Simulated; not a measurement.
# AlP (F-43m): Mg_Al, q = 0, part 2 of 2

One charge state (0) of a substitutional impurity in AlP (F-43m), run in a cell of 64 host atoms with 1 Al taken out and 1 Mg put in.

Plane-wave PAW DFT, LDA; relaxation and single points of a defect supercell.

So far: Set-up; Relaxing the atoms, LDA.

## 3. Single point

Level of this step: plane-wave PAW DFT, LDA; single point of a neutral defect supercell on the structure relaxed with LDA.

Defect states can disperse in a cell of this size, so the energy is taken again at a 2×2×2 shifted mesh, on the relaxed structure. This run also reports how far each state near the gap is spread, and the spin density at the nuclei.

The sampling is now a 2×2×2 shifted mesh.

File q0_M1.point/input.yaml:

```yaml
crystal:
  checkpoint: "../q0_M1.relax_smeared.run"
  host: checkpoint
basis:
  ecutwfc: 420
  xc_grid: 2
hamiltonian:
  xc: lda
kpoints:
  mp_grid: { grid: [2, 2, 2], shift: [0.5, 0.5, 0.5] }
magnetization:
  spin_polarized: true
  initial_magnetization: 1
  spin_locking: { lock_magnetization: hard }
scf:
  occupations: { method: fermi_dirac, width: 0.01 }
  max_iter: 80
output:
  forces: true
  eigenvalues: true
  charged_corrections:
    epsilon: 8.31
    static_epsilon: 10.54
    defect_position: [0.5, 0.5, 0.5]
  eigenstates: { localisation: true }
  populations: true
  efg: {}
  band_densities: [{ bands: [v1, v1] }, { bands: [c1, c1] }]
  write_density: true
  write_potential: true
  volumetric_format: npy
checkpoint:
  write: "../q0_M1.point.run"
  compress: false
  write_wavefunctions: false
  write_every: 100000
```

Launch:

```bash
$ dft run input.yaml --threads 4 --pin off --max-ram 9420MiB --backend cpu --events-out ev --progress --plain --runs-dir out
```

Numbers of over 12 decimals in the logs are rounded to 6 here.

What it wrote:

```text
[...]
crystal.checkpoint: the structure is that of <dir>, a `relax` run, at its step 6: its result, under lda at a charge of 0 e; 64 atoms read, 0 with a starting moment; no density is read with it (checkpoint.read); crystal.structure_sha256 for this input is
[...]
Crystal: 64 atoms, lattice volume = 1283.528 Å³
Basis set: ecut = 420 eV, 25173 PW (Γ), exchange–correlation on 150×150×150 points (8 copies of the dense FFT grid, shifted against one another)
Bands: 196, of which v1, the nominal top of the filled ones, is band 132 counted from 1 (131 counted from 0)
Symmetry: 1 space group operations
[...]
k-points: 4 of 8 (time reversal used)
[...]
Starting moments: Σ|m| = 1 μB on 64 of 64 sites
[...]
SCF iter   1: F=—  HF=-41083.484050 eV  |F-HF|=—  |Δ(HF+E_count)|=         —  Δρ=2.41e-2 (↑2.41e-2 ↓2.36e-2)  dr2=4.32e1  dr2_m=1.73e-3  M=1.000 μB ∫|m|=1.000 μB  β_m=0.30  ethr=3.10e-3  ⟨swp⟩=9.0  Hψ=8714  notcnv=0  defer=248
[...]
spin=Collinear: Kerker preconditioning applied to the charge; magnetization (m = ρ↑ − ρ↓) channel mixes plain (no charge-response kernel on spin).
SCF iter   2: F=—  HF=-41076.257099 eV  |F-HF|=—  |Δ(HF+E_count)|=    7.23e0  Δρ=1.77e-2 (↑1.77e-2 ↓1.73e-2)  dr2=2.32e1  dr2_m=9.35e-4  M=1.000 μB ∫|m|=1.001 μB  β_m=0.65  ethr=3.10e-3  ⟨swp⟩=3.0  Hψ=2784  notcnv=0  defer=456
[...]
SCF iter  11: F=-41068.635611 eV  HF=-41068.635611 eV  |F-HF|=7.19e-8  |Δ(HF+E_count)|=   1.18e-7  Δρ=1.13e-6 (↑7.15e-7 ↓1.13e-6)  dr2=9.43e-8  dr2_m=2.17e-9  M=1.000 μB ∫|m|=1.014 μB  ethr=3.80e-11  ⟨swp⟩=24.1  Hψ=17058  notcnv=0
SCF 1 converged in 11 iterations: F = -41068.635611 eV  dr2 = 9.43e-8
[...]
SCF converged after 11 iterations
[...]
Magnetization: 1.0000 μB (132.0000 up, 131.0000 down)
Absolute magnetization: 1.0142 μB (∫|ρ↑−ρ↓|, with the PAW one-centre terms)
[...]
Per-site moments (μB) at R_I (Å): [(0.00145543, 0.970615), (0.00106127, 0.969732), (0.0010597, 0.969782), [... 61 left out ...]
Free energy (F): -41068.635611 eV
[...]
Internal energy: -41068.621770 eV  (E = F + TS)
E sigma→0 (E₀):  -41068.628691 eV
Entropy (-TS):   -0.013841 eV (-0.216 meV/atom)
Fermi energy:    4.951113 (↑ 5.917958, ↓ 4.951113) eV
[...]
--- Forces (eV/Å), atoms counted from 1 ---
  atom   1  Al    -0.00088279    -0.00152952     0.00205083
  atom   2  Al     0.00731510     0.00275735    -0.00299347
  [... 5 atoms left out ...]
  atom   8  P      0.03335375     0.03377962    -0.03340987
  [... 3 atoms left out ...]
  atom  12  Al    -0.01556877     0.03698737     0.01678448
  [... 18 atoms left out ...]
  atom  31  P      0.03343579    -0.02962797     0.02948254
  [... 2 atoms left out ...]
  atom  34  Al     0.03778753    -0.01604246     0.01645365
  [... 7 atoms left out ...]
  atom  42  Al    -0.04136446     0.01308740     0.01629242
  [... 1 atom left out ...]
  atom  44  Al     0.01433282    -0.04055749     0.01569436
  [... 1 atom left out ...]
  atom  46  P     -0.02955108    -0.02964961    -0.03257211
  [... 6 atoms left out ...]
  atom  53  P     -0.02949900     0.03290805     0.03169829
  [... 3 atoms left out ...]
  atom  57  Mg    -0.00022931    -0.00133427    -0.00114092
  [... 1 atom left out ...]
  atom  59  Al     0.01510008     0.01244948    -0.03711543
  [... 5 atoms left out ...]
  max |Σ_I F_I| component: 2.80e-5 eV/Å
--- PAW observables at the nuclei: V_zz in 10²¹ V/m², potentials from the cell's mean, atoms counted from 1 ---
  [... 14 lines on atoms farther from the defect left out ...]
  atom   8  P  V_zz =    -1.922161   η = 0.0029   by run symmetry: allowed
            electrostatic potential = -1494.142529 V   contact ρ = 15877.761314 e/Å³   contact ρ_s (e/Å³): all electrons +0.031755, valence +0.037899
  [... 6 lines on atoms farther from the defect left out ...]
  atom  12  Al V_zz =    -0.560141   η = 0.1772   by run symmetry: allowed
[...]
atom  31  P  V_zz =    -2.068263   η = 0.0213   by run symmetry: allowed
[...]
atom  34  Al V_zz =    -0.560877   η = 0.1792   by run symmetry: allowed
[...]
atom  42  Al V_zz =    -0.563667   η = 0.2518   by run symmetry: allowed
[...]
atom  44  Al V_zz =    -0.564160   η = 0.2490   by run symmetry: allowed
[...]
atom  46  P  V_zz =    -2.078636   η = 0.0186   by run symmetry: allowed
[...]
atom  53  P  V_zz =    -2.061750   η = 0.0205   by run symmetry: allowed
[...]
atom  57  Mg V_zz =    +0.025450   η = 0.2439   by run symmetry: allowed
[...]
atom  59  Al V_zz =    -0.554320   η = 0.2233   by run symmetry: allowed
[...]
--- Band table (eV; the first three rows and the last of 8) ---
[...]
[... further k-points left out ...]
--- Löwdin populations: 64 sites ---
  site symbol       q [e]    m [muB]
     0     Al      2.6254     0.0002
     1     Al      2.6243    -0.0004
  [... 5 atoms left out ...]
     7      P      5.5624     0.0887
  [... 3 atoms left out ...]
    11     Al      2.6340     0.0002
  [... 18 atoms left out ...]
    30      P      5.5650     0.0839
  [... 2 atoms left out ...]
    33     Al      2.6340     0.0002
  [... 7 atoms left out ...]
    41     Al      2.6338     0.0002
  [... 1 atom left out ...]
    43     Al      2.6338     0.0002
  [... 1 atom left out ...]
    45      P      5.5652     0.0835
  [... 6 atoms left out ...]
    52      P      5.5649     0.0841
  [... 3 atoms left out ...]
    56     Mg      8.6015    -0.0011
  [... 1 atom left out ...]
    58     Al      2.6338     0.0003
  [... 5 atoms left out ...]
  spilling = 0.007480 (of n_electrons = 263.000000)
--- Band densities, each state counted as filled ---
  window                                       electrons  max residual (eV)  cut levels
  bands: [v1, v1]                    1.000000 + 1.000000             1.0e-8           5
  bands: [c1, c1]                    1.000000 + 1.000000             2.1e-4           8
```

Elapsed: 2.5 min, on 4 threads of Arm Neoverse V2, shared host; peak memory 4.9 GiB; 9.5 min of CPU time.

Under LDA at a 2×2×2 shifted mesh the largest force component on this structure is 0.04 eV/Å.

From eigenstates.tsv, first k-point; energies on the run's zero. The participation number counts the atoms that a state is spread over, of 64; bands count from 0.

```csv
spin,band,energy (eV),occupation,participation,largest share on,share
down,126,4.442,1.00,9.5,P8,0.29
down,127,4.537,1.00,45.2,P29,0.03
down,128,4.671,1.00,36.6,P31,0.06
down,129,4.672,1.00,36.5,P53,0.08
down,130,4.950,0.52,26.1,P46,0.13
down,131,4.950,0.52,26.0,P53,0.12
down,132,6.932,0.00,60.6,Al4,0.02
down,133,6.932,0.00,60.6,Al3,0.02
down,134,6.948,0.00,60.5,Al1,0.02
down,135,7.662,0.00,59.6,Al25,0.02
down,136,7.662,0.00,59.7,Al58,0.02
up,126,4.389,1.00,10.6,P8,0.27
up,127,4.519,1.00,45.2,P14,0.03
up,128,4.643,1.00,36.0,P31,0.08
up,129,4.644,1.00,36.0,P53,0.07
up,130,4.913,1.00,29.9,P31,0.11
up,131,4.913,1.00,29.9,P46,0.10
up,132,6.924,0.00,60.6,Al4,0.02
up,133,6.924,0.00,60.6,Al2,0.02
up,134,6.940,0.00,60.5,Al1,0.02
up,135,7.654,0.00,59.7,Al25,0.02
up,136,7.654,0.00,59.7,Al58,0.02
```

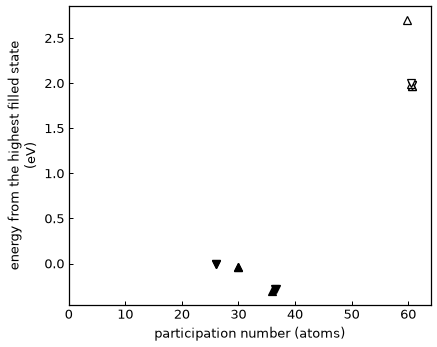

States next to the filling edge at the first k-point: energy against spread. Filled marks are occupied, open marks empty; triangles up and down are the spins.

Valence electrons by atom (Löwdin), nearest atoms first, with the excess over far atoms of the same element, which can also hold differences between inequivalent host sites (the log counts sites from 0):

```csv
atom,distance from the centre (Å),electrons,excess
Mg57,0.00,8.602,-
P46,2.46,5.565,0.257
P8,2.47,5.562,0.254
P53,2.47,5.565,0.256
P31,2.47,5.565,0.256
Al44,3.85,2.634,0.008
Al42,3.85,2.634,0.008
Al34,3.85,2.634,0.008
```

The largest moments in the atoms' spheres: P8 0.04, P53 0.04, P31 0.04, P46 0.04, P5 0.02, P7 0.02 μB.

Contact couplings A = (2/3) μ0 ge μB gN μN ρs / (2S h), for each element's most abundant magnetic isotope:

```csv
atom,isotope,distance from the centre (Å),contact spin density (e/Å³),A (MHz)
P8,31P,2.47,0.0318,8.5
P53,31P,2.47,0.0295,7.9
P31,31P,2.47,0.0295,7.9
P46,31P,2.46,0.0292,7.8
Al19,27Al,3.86,-0.0223,-3.8
Al12,27Al,3.85,-0.0222,-3.8
Al34,27Al,3.85,-0.0222,-3.8
Al60,27Al,3.86,-0.0216,-3.7
Al58,27Al,3.86,-0.0215,-3.7
Al50,27Al,3.86,-0.0215,-3.7
```

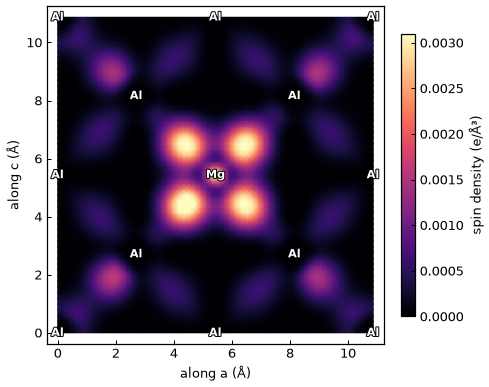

Spin density in the ac plane at fractional y = 0.500, through the centre, with atoms of Al and Mg within 0.45 Å of it.

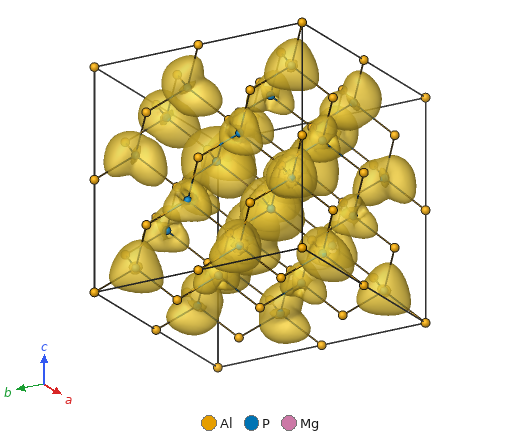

Surface of spin density = 0.0014 e/Å³, which holds about 70 % of the integral of its size. Bonds to atoms that aren't drawn are left out.

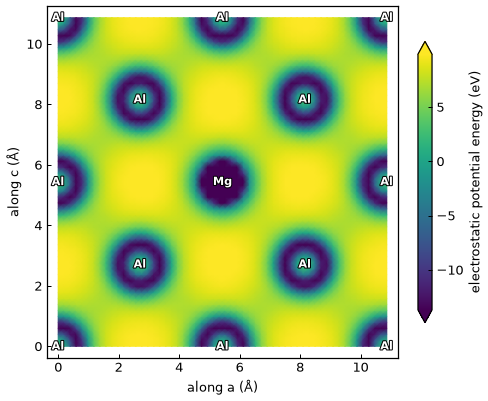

Electrostatic potential energy in the ac plane at fractional y = 0.500, through the centre, with atoms of Al and Mg within 0.45 Å of it. With pseudopotentials it is smooth inside the atoms' cores, unlike the true potential.

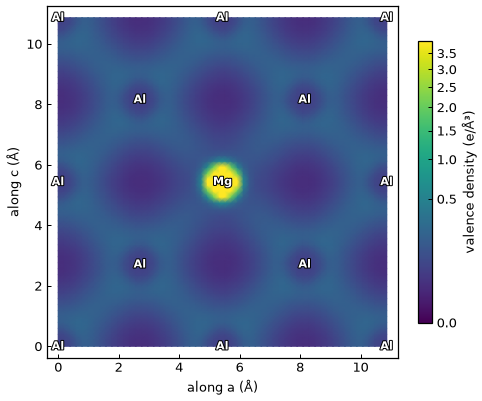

Valence density in the ac plane at fractional y = 0.500, through the centre, with atoms of Al and Mg within 0.45 Å of it. It is the smooth field of the valence electrons, not physical close to the nuclei. The colour scale is stretched toward low values.

## 4. A twin run

The first relaxation is repeated from another random start, with a change in its input.

File q0_M1.try0/input.yaml:

```yaml
crystal:
  lattice:
    - [5.43381788, 0.0, 0.0]
    - [0.0, 0.0, -5.43381788]
    - [0.0, 5.43381788, 0.0]
  atoms:
    - { symbol: Al, position: [0.0, 0.0, 0.0] }
    - { symbol: Al, position: [0.0, 0.5, 0.5] }
    - { symbol: Al, position: [0.5, 0.0, 0.5] }
    - { symbol: Al, position: [0.5, 0.5, 0.0] }
    - { symbol: P, position: [0.25, 0.25, 0.75] }
    - { symbol: P, position: [0.25, 0.75, 0.25] }
    - { symbol: P, position: [0.75, 0.25, 0.25] }
    - { symbol: P, position: [0.75, 0.75, 0.75] }
  supercell: [2, 2, 2]
  defects: [{ substitution: { at: 56, symbol: Mg } }]
basis:
  ecutwfc: 420
  xc_grid: 2
hamiltonian:
  xc: lda
kpoints:
  mp_grid: { grid: [1, 1, 1] }
magnetization:
  spin_polarized: true
  initial_magnetization: 1
scf:
  occupations: { method: fermi_dirac, width: 0.01 }
  max_iter: 80
output:
  forces: true
  charged_corrections:
    epsilon: 8.31
    static_epsilon: 10.54
    defect_position: [0.5, 0.5, 0.5]
relax:
  f_tol: 0.01
  max_steps: 40
  random_displacement: { amplitude: 0.05, seed: 899 }
```

What it wrote:

```text
[...]
Crystal: 64 atoms, lattice volume = 1283.528 Å³
Basis set: ecut = 420 eV, 25173 PW (Γ), exchange–correlation on 150×150×150 points (8 copies of the dense FFT grid, shifted against one another)
Bands: 196, of which v1, the nominal top of the filled ones, is band 132 counted from 1 (131 counted from 0)
Symmetry: 1 space group operations
k-points: 1
[...]
Starting moments: Σ|m| = 1 μB on 64 of 64 sites
[...]
SCF iter   1: F=—  HF=-41080.549468 eV  |F-HF|=—  |Δ(HF+E_count)|=         —  Δρ=2.49e-2 (↑2.49e-2 ↓2.44e-2)  dr2=4.88e1  dr2_m=5.52e-3  M=1.000 μB ∫|m|=1.002 μB  β_m=1.00  ethr=3.10e-3  ⟨swp⟩=8.0  Hψ=2152  notcnv=0  defer=88
[...]
SCF iter  11: F=—  HF=-41063.957560 eV  |F-HF|=—  |Δ(HF+E_count)|=   2.25e-4  Δρ=1.76e-4 (↑1.38e-4 ↓1.76e-4)  dr2=6.43e-5  dr2_m=2.86e-4  M=0.854 μB ∫|m|=0.881 μB  β_m=0.30  ethr=6.30e-9  ⟨swp⟩=3.0  Hψ=608  notcnv=0  defer=116
[...]
spin-set hold released at iteration 11 (site moments contracting): the magnetisation degrees of freedom join the quasi-Newton model from the next iteration; the mixer history was flushed
SCF iter  12: F=—  HF=-41063.957734 eV  |F-HF|=—  |Δ(HF+E_count)|=   1.74e-4  Δρ=1.55e-4 (↑1.17e-4 ↓1.55e-4)  dr2=5.81e-5  dr2_m=2.14e-4  M=0.868 μB ∫|m|=0.895 μB  β_m=0.34  ethr=6.30e-9  ⟨swp⟩=2.5  Hψ=537  notcnv=0  defer=116
[...]
SCF iter  17: F=-41063.958134 eV  HF=-41063.958134 eV  |F-HF|=1.09e-8  |Δ(HF+E_count)|=   1.77e-8  Δρ=8.09e-7 (↑3.16e-7 ↓8.09e-7)  dr2=1.97e-8  dr2_m=2.73e-9  M=0.912 μB ∫|m|=0.945 μB  ethr=6.72e-11  ⟨swp⟩=2.5  Hψ=762  notcnv=0
SCF 1 converged in 17 iterations: F = -41063.958134 eV  dr2 = 1.97e-8
[...]
relax step   1: F+E_penalty+E_count = -41063.95813364 eV  Δ(F+E_penalty+E_count) = +0.000e0 eV  max|allowed force component| = 1.370e0 eV/Å  Δτ_max = 0.0000 Å  (17 SCF iters, dr2 threshold 2.50e-6 eV, accepted)
[...]
relax step   2: F+E_penalty+E_count = -41065.14479378 eV  Δ(F+E_penalty+E_count) = -1.187e0 eV  max|allowed force component| = 4.561e-1 eV/Å  Δτ_max = 0.1132 Å  (8 SCF iters, dr2 threshold 1.00e-4 eV, accepted)
[...]
relax step   5: F+E_penalty+E_count = -41065.31253259 eV  Δ(F+E_penalty+E_count) = -8.327e-4 eV  max|allowed force component| = 1.216e-2 eV/Å  Δτ_max = 0.0079 Å  (7 SCF iters, accepted)
[...]
relax step   6: F+E_penalty+E_count = -41065.31262299 eV  Δ(F+E_penalty+E_count) = -9.040e-5 eV  max|allowed force component| = 3.407e-3 eV/Å  Δτ_max = 0.0046 Å  (7 SCF iters, accepted)
NSCF: frozen V_eff on 1 k-points
[...]
SCF converged after 7 iterations
Magnetization: 0.7954 μB (131.8977 up, 131.1023 down)
Absolute magnetization: 0.8114 μB (∫|ρ↑−ρ↓|, with the PAW one-centre terms)
[...]
Per-site moments (μB) at R_I (Å): [(0.00107947, 0.970589), (0.000969687, 0.969737), (0.000974511, 0.969839), [... 61 left out ...]
Free energy (F): -41065.312623 eV
[...]
Internal energy: -41065.289874 eV  (E = F + TS)
E sigma→0 (E₀):  -41065.301248 eV
Entropy (-TS):   -0.022749 eV (-0.355 meV/atom)
Fermi energy:    5.126468 eV
[...]
--- Forces (eV/Å), atoms counted from 1 ---
  atom   1  Al     0.00111411    -0.00099689    -0.00032976
  atom   2  Al     0.00216039    -0.00069704     0.00004227
  [... 5 atoms left out ...]
  atom   8  P      0.00018686     0.00085643    -0.00007643
  [... 3 atoms left out ...]
  atom  12  Al     0.00081692    -0.00158912     0.00038162
  [... 6 atoms left out ...]
  atom  19  Al     0.00068870    -0.00032172     0.00102797
  [... 7 atoms left out ...]
  atom  27  Al    -0.00048751     0.00025608    -0.00045068
  [... 3 atoms left out ...]
  atom  31  P     -0.00038109     0.00101832    -0.00027518
  [... 10 atoms left out ...]
  atom  42  Al    -0.00018496    -0.00056790     0.00088926
  [... 1 atom left out ...]
  atom  44  Al    -0.00008717    -0.00030190     0.00060426
  [... 1 atom left out ...]
  atom  46  P     -0.00037727     0.00054094     0.00014672
  [... 6 atoms left out ...]
  atom  53  P      0.00023306     0.00053611    -0.00017648
  [... 3 atoms left out ...]
  atom  57  Mg    -0.00011424    -0.00102291     0.00037645
[...]
max |Σ_I F_I| component: 3.90e-5 eV/Å
--- Band table (eV) ---
[...]
--- The result so far, ahead of a search for a lower minimum behind the relaxation; the run's own can be another ---
--- Relaxed structure (6 steps of the walk, 6 accepted, 0 SCFs on fresh bases) ---
  F+E_penalty+E_count = -41065.31262299 eV   max|allowed force component| = 3.407e-3 eV/Å
  atoms:
    - { symbol: Al, position: [9.36773223245321e-5, -0.000415, -0.000282] }
    - { symbol: Al, position: [-0.000125, 0.249782, 0.249903] }
[...]
- { symbol: P, position: [0.369001, 0.368475, 0.368543] }
[...]
- { symbol: Al, position: [0.249367, 0.248872, 0.498462] }
[...]
- { symbol: Al, position: [0.249337, 0.498332, 0.248981] }
[...]
- { symbol: Al, position: [0.249394, 0.500919, 0.750433] }
[...]
- { symbol: P, position: [0.369072, 0.630650, 0.630716] }
    [... 10 atoms left out ...]
    - { symbol: Al, position: [0.501404, 0.248889, 0.750451] }
    [... 1 atom left out ...]
    - { symbol: Al, position: [0.750860, 0.248847, 0.501022] }
    [... 1 atom left out ...]
    - { symbol: P, position: [0.631225, 0.368504, 0.630756] }
    [... 6 atoms left out ...]
    - { symbol: P, position: [0.631268, 0.630731, 0.368524] }
    [... 3 atoms left out ...]
    - { symbol: Mg, position: [0.500128, 0.499591, 0.499690] }
    [... 71 atoms left out ...]
```

The job ended after 2 min (4 threads; peak memory 1.6 GiB; 7.9 min of CPU time).

The change under test: free moment. Keys that steer the run, such as step limits, occupations and the start, can differ too, as the input shows.

Step by step:

```csv
step,energy less that of the first step (eV),largest force component (eV/Å)
1,0.0000,1.3700
2,-1.1867,0.4561
3,-1.3498,0.0871
4,-1.3536,0.0265
5,-1.3544,0.0122
6,-1.3545,0.0034
```

The atoms that moved most (Å, from the sites as typed, ahead of the random displacement, the mean shift of all atoms taken out):

```csv
atom,dx,dy,dz,length
P53,0.067,-0.067,-0.067,0.116
P8,-0.066,-0.067,0.067,0.115
P46,0.066,0.066,0.066,0.115
P31,-0.066,0.065,-0.066,0.114
Al28,-0.008,0.015,-0.008,0.019
Al58,-0.015,0.008,-0.008,0.018
Al44,0.008,0.014,0.008,0.018
Al59,0.008,0.008,0.014,0.018
```

With the change (free moment) the relaxation ends 0.001 eV below the first, level with it.

The relaxation ends 21 meV an atom lower than the displaced start, with a largest force component of 0.0034 eV/Å.

## 5. Outcome

```
charge                                                                 : 0
total moment                                                           : 1.00 μB, locked in the input
energy gained in the first finished relaxation of this state as set up : 1.33 eV, from the randomly displaced start
largest displacement from the ideal sites                              : 0.12 Å
neighbours of Mg57                                                     : P 2.47, P 2.47, P 2.47, P 2.47, Al 3.85, Al 3.85, Al 3.85, Al 3.85, Al 3.85, Al 3.85, Al 3.85, Al 3.85, Al 3.85, Al 3.85 Å
move of Mg57 off its site                                              : 0.00 Å
states at the filling edge                                             : filled in part
```

**Reading.** At charge 0 the cell relaxes by 1.33 eV from its start (a figure that depends in part on that start) in its first finished relaxation; after the last one (LDA) atoms stand up to 0.12 Å from the ideal sites. place-levels (LDA) holds charge 0 at 1 μB. The energy fell by 1.327 eV from the randomly displaced start; against the sites as typed, P8 ends farthest off, by 0.12 Å, once the mean shift is taken out. Under LDA at a 2×2×2 shifted mesh, some levels at the filling edge are filled in part, under a smearing of 0.01 eV. Under LDA the spin or a carrier reads as spread out; as far as it is, those hyperfine couplings shrink as the cell grows and aren't those of a centre alone. With the change (free moment) the relaxation ends 0.001 eV below the first, level with it. Keep in mind: LDA makes the gap too small and tends to spread out bound carriers.

[Logs are printed without paths, hosts, clocks, repeated set-up lines and the standing remarks that a program may print on its own settings, such as how far it seeks lower states.]

[Hosts, paths, dates, database ids (printed as entryN), source tags and the programs' standing remarks are cut or masked in the printed files.]

[A defect's name tells the site on which it was built; relaxed atoms can leave that site.]

[For some hosts the program warned that the k-mesh of the response run may be too coarse for force constants and the static dielectric constant; such warnings are not shown here.]
